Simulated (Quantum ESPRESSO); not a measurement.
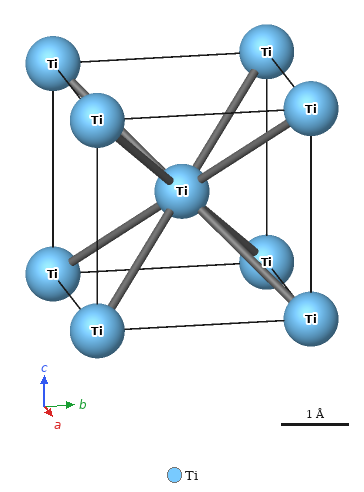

The input geometry (ball-and-stick view of the cell 2 times as large as that of the calculation, set on its symmetry axes, seen slightly off an axis). Near neighbours in the crystal (not all of them lie inside the picture): Ti has 8 Ti at 2.86 Å.

**Single-point calculation, with input and output: Ti (part 1 of 2)**

The run: single-point calculation of Ti (Im-3m, 1 atom in the cell). Method and program: Kohn-Sham DFT of a periodic cell, PBEsol, PseudoDojo 0.4 SR PBEsol stringent, spin-polarised (Quantum ESPRESSO 7.5).

The structure derives from an entry of the Crystallography Open Database. The volume is scaled by 1.02.

## What the program printed
```
This program is part of the open-source Quantum ESPRESSO suite
     for quantum simulation of materials; please cite
         "P. Giannozzi et al., J. Phys.:Condens. Matter 21 395502 (2009);
         "P. Giannozzi et al., J. Phys.:Condens. Matter 29 465901 (2017);
         "P. Giannozzi et al., J. Chem. Phys. 152 154105 (2020);
          URL
     in publications or presentations arising from this work. More details at

     Message from routine setup:
     using ibrav=0 with symmetry is DISCOURAGED, use correct ibrav instead

     G-vector sticks info
     --------------------
     sticks:   dense  smooth     PW     G-vecs:    dense   smooth      PW
     Sum         735     735    229                12623    12623    2171

     Using Slab Decomposition

     bravais-lattice index     =            0
     lattice parameter (alat)  =       5.4067  a.u.
     unit-cell volume          =     121.6697 (a.u.)^3
     number of atoms/cell      =            1
     number of atomic types    =            1
     number of electrons       =        12.00
     number of Kohn-Sham states=           15
     kinetic-energy cutoff     =      84.0000  Ry
     charge density cutoff     =     336.0000  Ry
     scf convergence threshold =      2.0E-10
     mixing beta               =       0.3000
     number of iterations used =            8  plain     mixing
     Exchange-correlation= PBESOL
                           (   1   4  10   8   0   0   0)

     celldm(1)=   5.406731  celldm(2)=   0.000000  celldm(3)=   0.000000
     celldm(4)=   0.000000  celldm(5)=   0.000000  celldm(6)=   0.000000

     crystal axes: (cart. coord. in units of alat)
               a(1) = (  -0.577350   0.577350   0.577350 )
               a(2) = (   0.577350  -0.577350   0.577350 )
               a(3) = (   0.577350   0.577350  -0.577350 )

     reciprocal axes: (cart. coord. in units 2 pi/alat)
               b(1) = ( -0.000000  0.866025  0.866025 )
               b(2) = (  0.866025 -0.000000  0.866025 )
               b(3) = (  0.866025  0.866025  0.000000 )

     PseudoPot. # 1 for Ti read from file:
     Ti.upf
     Pseudo is Norm-conserving + core correction, Zval = 12.0
     Generated using ONCVPSP code by D. R. Hamann
     Using radial grid of 1586 points,  6 beta functions with:
                l(1) =   0
                l(2) =   0
                l(3) =   1
                l(4) =   1
                l(5) =   2
                l(6) =   2

     atomic species   valence    mass     pseudopotential
     Ti               12.00    47.86700     Ti( 1.00)

     Starting magnetic structure
     atomic species   magnetization
     Ti              0.083

     48 Sym. Ops., with inversion, found

   Cartesian axes

     site n.     atom                  positions (alat units)
         1        Ti     tau(   1) = (   0.0000000   0.0000000   0.0000000  )

     number of k points=    35  Marzari-Vanderbilt smearing, width (Ry)=  0.0037
                       cart. coord. in units 2pi/alat
        k(    1) = (   0.0000000   0.0000000   0.0000000), wk =   0.0013717
        k(    2) = (   0.0962250   0.0962250   0.0000000), wk =   0.0164609
        k(    3) = (   0.1924501   0.1924501   0.0000000), wk =   0.0164609
        k(    4) = (   0.2886751   0.2886751   0.0000000), wk =   0.0164609
        k(    5) = (   0.3849002   0.3849002   0.0000000), wk =   0.0164609
        k(    6) = (   0.1924501   0.0962250   0.0962250), wk =   0.0329218
        k(    7) = (   0.2886751   0.1924501   0.0962250), wk =   0.0658436
        k(    8) = (   0.3849002   0.2886751   0.0962250), wk =   0.0658436
        k(    9) = (   0.4811252   0.3849002   0.0962250), wk =   0.0329218
        k(   10) = (   0.3849002   0.1924501   0.1924501), wk =   0.0329218
        k(   11) = (   0.4811252   0.2886751   0.1924501), wk =   0.0658436
        k(   12) = (   0.5773503   0.2886751   0.2886751), wk =   0.0109739
        k(   13) = (   0.1924501   0.1924501   0.1924501), wk =   0.0109739
        k(   14) = (   0.2886751   0.2886751   0.1924501), wk =   0.0329218
        k(   15) = (   0.3849002   0.3849002   0.1924501), wk =   0.0329218
        k(   16) = (  -0.0000000  -0.0000000   0.1924501), wk =   0.0082305
        k(   17) = (   0.3849002   0.2886751   0.2886751), wk =   0.0329218
        k(   18) = (   0.4811252   0.3849002   0.2886751), wk =   0.0329218
        k(   19) = (   0.0000000  -0.0962250   0.2886751), wk =   0.0329218
        k(   20) = (  -0.0000000  -0.1924501   0.3849002), wk =   0.0329218
        k(   21) = (   0.0962250  -0.0962250   0.3849002), wk =   0.0329218
        k(   22) = (   0.0000000  -0.2886751   0.4811252), wk =   0.0329218
        k(   23) = (   0.0962250  -0.1924501   0.4811252), wk =   0.0658436
        k(   24) = (  -0.7698004  -0.2886751  -0.2886751), wk =   0.0329218
        k(   25) = (  -0.6735753  -0.1924501  -0.2886751), wk =   0.0329218
        k(   26) = (   0.3849002   0.3849002   0.3849002), wk =   0.0109739
        k(   27) = (   0.0000000   0.0000000   0.3849002), wk =   0.0082305
        k(   28) = (  -0.0000000  -0.0962250   0.4811252), wk =   0.0329218
        k(   29) = (   0.0000000  -0.1924501   0.5773503), wk =   0.0329218
        k(   30) = (   0.0962250  -0.0962250   0.5773503), wk =   0.0329218
        k(   31) = (  -0.7698004  -0.1924501  -0.1924501), wk =   0.0329218
        k(   32) = (  -0.0000000  -0.0000000   0.5773503), wk =   0.0082305
        k(   33) = (   0.0000000  -0.0962250   0.6735753), wk =   0.0329218
        k(   34) = (  -0.7698004  -0.0962250  -0.0962250), wk =   0.0109739
        k(   35) = (   0.0000000   0.0000000   0.7698004), wk =   0.0082305

     Dense  grid:    12623 G-vectors     FFT dimensions: (  32,  32,  32)

     Generating pointlists ...
     new r_m :   0.4125 (alat units)  2.2303 (a.u.) for type    1

     Initial potential from superposition of free atoms

     starting charge      11.9985, renormalised to      12.0000
     Starting wfcs are   10 randomized atomic wfcs +    5 random wfcs

     Self-consistent Calculation

     iteration #  1     ecut=    84.00 Ry     beta= 0.30
     Davidson diagonalization with overlap
     ethr =  1.00E-02,  avg # of iterations =  4.2

     Threshold (ethr) on eigenvalues was too large:
     Diagonalizing with lowered threshold

     Davidson diagonalization with overlap
     ethr =  3.64E-04,  avg # of iterations =  1.5

     total energy              =    -118.58457075 Ry
     estimated scf accuracy    <       0.04422794 Ry

     total magnetization       =     0.74 Bohr mag/cell
     absolute magnetization    =     0.74 Bohr mag/cell

     iteration #  2     ecut=    84.00 Ry     beta= 0.30
     Davidson diagonalization with overlap
     ethr =  3.69E-04,  avg # of iterations =  1.1

     total energy              =    -118.58843453 Ry
     estimated scf accuracy    <       0.00542752 Ry

     total magnetization       =     0.83 Bohr mag/cell
     absolute magnetization    =     0.83 Bohr mag/cell

     iteration #  3     ecut=    84.00 Ry     beta= 0.30
     Davidson diagonalization with overlap
     ethr =  4.52E-05,  avg # of iterations =  1.8

     total energy              =    -118.58994847 Ry
     estimated scf accuracy    <       0.00095336 Ry

     total magnetization       =     0.81 Bohr mag/cell
     absolute magnetization    =     0.81 Bohr mag/cell

     iteration #  4     ecut=    84.00 Ry     beta= 0.30
     Davidson diagonalization with overlap
     ethr =  7.94E-06,  avg # of iterations =  1.8

     total energy              =    -118.59014613 Ry
     estimated scf accuracy    <       0.00009863 Ry

     total magnetization       =     0.80 Bohr mag/cell
     absolute magnetization    =     0.80 Bohr mag/cell

     iteration #  5     ecut=    84.00 Ry     beta= 0.30
     Davidson diagonalization with overlap
     ethr =  8.22E-07,  avg # of iterations =  1.9

     total energy              =    -118.59017746 Ry
     estimated scf accuracy    <       0.00001059 Ry

     total magnetization       =     0.79 Bohr mag/cell
     absolute magnetization    =     0.79 Bohr mag/cell

     iteration #  6     ecut=    84.00 Ry     beta= 0.30
     Davidson diagonalization with overlap
     ethr =  8.83E-08,  avg # of iterations =  1.9

     total energy              =    -118.59018100 Ry
     estimated scf accuracy    <       0.00000129 Ry

     total magnetization       =     0.79 Bohr mag/cell
     absolute magnetization    =     0.79 Bohr mag/cell

     iteration #  7     ecut=    84.00 Ry     beta= 0.30
     Davidson diagonalization with overlap
     ethr =  1.07E-08,  avg # of iterations =  1.0

     total energy              =    -118.59018096 Ry
     estimated scf accuracy    <       0.00000048 Ry

     total magnetization       =     0.79 Bohr mag/cell
     absolute magnetization    =     0.79 Bohr mag/cell

     iteration #  8     ecut=    84.00 Ry     beta= 0.30
     Davidson diagonalization with overlap
     ethr =  4.01E-09,  avg # of iterations =  1.9

     total energy              =    -118.59018119 Ry
     estimated scf accuracy    <       0.00000001 Ry

     total magnetization       =     0.79 Bohr mag/cell
     absolute magnetization    =     0.79 Bohr mag/cell

     iteration #  9     ecut=    84.00 Ry     beta= 0.30
     Davidson diagonalization with overlap
     ethr =  1.03E-10,  avg # of iterations =  2.0

     total energy              =    -118.59018119 Ry
     estimated scf accuracy    <       0.00000001 Ry

     total magnetization       =     0.79 Bohr mag/cell
     absolute magnetization    =     0.79 Bohr mag/cell

     iteration # 10     ecut=    84.00 Ry     beta= 0.30
     Davidson diagonalization with overlap
     ethr =  1.03E-10,  avg # of iterations =  2.0

     total energy              =    -118.59018130 Ry
     estimated scf accuracy    <          7.6E-09 Ry

     total magnetization       =     0.79 Bohr mag/cell
     absolute magnetization    =     0.79 Bohr mag/cell

     iteration # 11     ecut=    84.00 Ry     beta= 0.30
     Davidson diagonalization with overlap
     ethr =  6.33E-11,  avg # of iterations =  1.7

     total energy              =    -118.59018121 Ry
     estimated scf accuracy    <          9.8E-09 Ry

     total magnetization       =     0.79 Bohr mag/cell
     absolute magnetization    =     0.79 Bohr mag/cell

     iteration # 12     ecut=    84.00 Ry     beta= 0.30
     Davidson diagonalization with overlap
     ethr =  6.33E-11,  avg # of iterations =  2.0

     total energy              =    -118.59018116 Ry
     estimated scf accuracy    <          4.2E-09 Ry

     total magnetization       =     0.79 Bohr mag/cell
     absolute magnetization    =     0.79 Bohr mag/cell

     iteration # 13     ecut=    84.00 Ry     beta= 0.30
     Davidson diagonalization with overlap
     ethr =  3.53E-11,  avg # of iterations =  2.8

     total energy              =    -118.59017910 Ry
     estimated scf accuracy    <       0.00000014 Ry

     total magnetization       =     0.79 Bohr mag/cell
     absolute magnetization    =     0.79 Bohr mag/cell

     iteration # 14     ecut=    84.00 Ry     beta= 0.30
     Davidson diagonalization with overlap
     ethr =  3.53E-11,  avg # of iterations =  3.3

     total energy              =    -118.59018090 Ry
     estimated scf accuracy    <       0.00000009 Ry

     total magnetization       =     0.78 Bohr mag/cell
     absolute magnetization    =     0.78 Bohr mag/cell

     iteration # 15     ecut=    84.00 Ry     beta= 0.30
     Davidson diagonalization with overlap
     ethr =  3.53E-11,  avg # of iterations =  2.8

     Magnetic moment per site  (integrated on atomic sphere of radius R)
     atom   1 (R=0.413)  charge= 10.4388  magn=  0.5805

     End of self-consistent calculation

 ------ SPIN UP ------------

          k = 0.0000 0.0000 0.0000 (  1553 PWs)   bands (ev):

   -44.1497 -20.1602 -20.1602 -20.1602   6.3346  13.0767  13.0767  13.0767
    14.9337  14.9337  29.3953  29.3953  29.3953  35.1182  35.1182

          k = 0.0962 0.0962 0.0000 (  1551 PWs)   bands (ev):

   -44.1363 -20.2340 -20.1832 -20.1605   6.7372  12.9012  13.0157  13.3688
    14.7493  14.9453  28.6442  29.2539  29.7292  34.0022  34.9996

          k = 0.1925 0.1925 0.0000 (  1573 PWs)   bands (ev):

   -44.1020 -20.4176 -20.2412 -20.1614   7.8261  12.4857  12.7087  14.1752
    14.5976  15.0011  26.3255  28.1208  30.4731  32.3297  33.7925

          k = 0.2887 0.2887 0.0000 (  1605 PWs)   bands (ev):

   -44.0627 -20.6211 -20.3063 -20.1624   9.1267  12.0555  12.4918  14.7358
    15.1153  15.2556  23.2879  26.5414  29.7835  31.1448  33.6321

          k = 0.3849 0.3849 0.0000 (  1588 PWs)   bands (ev):

   -44.0370 -20.7511 -20.3485 -20.1632   9.7609  11.7947  13.0505  14.8562
    15.2239  16.1109  20.9414  25.5526  28.1771  31.4927  33.9071

          k = 0.1925 0.0962 0.0962 (  1566 PWs)   bands (ev):

   -44.1124 -20.3599 -20.2097 -20.1780   7.4901  12.6712  12.7261  13.9650
    14.5202  15.0370  27.4711  28.1540  30.2500  32.0907  33.7677

          k = 0.2887 0.1925 0.0962 (  1577 PWs)   bands (ev):

   -44.0756 -20.5375 -20.2801 -20.1858   8.7545  12.2283  12.3585  14.5072
    14.9803  15.1822  24.9045  26.5252  29.5402  31.1166  34.6201

          k = 0.3849 0.2887 0.0962 (  1582 PWs)   bands (ev):

   -44.0430 -20.6868 -20.3492 -20.1885   9.8154  11.8930  12.4036  14.7269
    15.2698  16.1371  21.9704  25.3518  27.8080  31.7209  35.1063

          k = 0.4811 0.3849 0.0962 (  1578 PWs)   bands (ev):

   -44.0301 -20.7445 -20.3769 -20.1893  10.0621  11.7781  12.7973  14.8082
    15.3821  16.7410  20.5134  24.8833  27.1216  31.9427  35.4808

          k = 0.3849 0.1925 0.1925 (  1582 PWs)   bands (ev):

   -44.0455 -20.6345 -20.3612 -20.2146   9.9565  11.7916  12.1540  14.5757
    15.2619  16.2951  23.5928  23.6654  28.0628  31.5221  34.6295

          k = 0.4811 0.2887 0.1925 (  1585 PWs)   bands (ev):

   -44.0257 -20.6735 -20.4465 -20.2245  10.6516  11.6974  12.1179  14.7991
    15.2952  17.7183  20.9651  22.7507  27.3537  32.1378  34.3717

          k = 0.5774 0.2887 0.2887 (  1580 PWs)   bands (ev):

   -44.0189 -20.5783 -20.5783 -20.2358  11.2263  11.6849  11.6849  15.0824
    15.0824  19.8109  19.8109  20.9119  27.4290  33.0787  33.0787

          k = 0.1925 0.1925 0.1925 (  1571 PWs)   bands (ev):

   -44.0848 -20.5090 -20.2170 -20.2170   8.5023  12.2229  12.2229  14.8792
    14.8792  15.0029  26.2395  26.2395  28.3491  31.4182  36.9844

          k = 0.2887 0.2887 0.1925 (  1582 PWs)   bands (ev):

   -44.0533 -20.6292 -20.3088 -20.2254   9.7954  11.8290  11.9180  14.9131
    15.1244  16.2533  23.4654  25.0608  26.0967  32.6671  37.0297

          k = 0.3849 0.3849 0.1925 (  1586 PWs)   bands (ev):

   -44.0327 -20.6888 -20.3865 -20.2309  10.4161  11.6231  12.3081  15.0106
    15.2484  17.4003  20.9000  24.3454  25.0655  33.2441  37.0374

          k =-0.0000-0.0000 0.1925 (  1557 PWs)   bands (ev):

   -44.1232 -20.2563 -20.2068 -20.2068   7.1257  13.0331  13.0331  13.3721
    14.2714  15.1620  28.1214  29.7234  29.7234  31.4266  34.9176

          k = 0.3849 0.2887 0.2887 (  1586 PWs)   bands (ev):

   -44.0338 -20.6418 -20.3881 -20.2756  10.8403  11.5686  11.7477  15.0649
    15.2397  17.7170  22.3458  22.4098  24.6433  34.2935  37.0288

          k = 0.4811 0.3849 0.2887 (  1579 PWs)   bands (ev):
```

The PBEsol single point behind this took 19 s (wall time) on one thread of Arm Neoverse V2. The command was `OMP_NUM_THREADS=1 pw.x -in pw.in > pw.out`. The host was shared, so the time is rough.
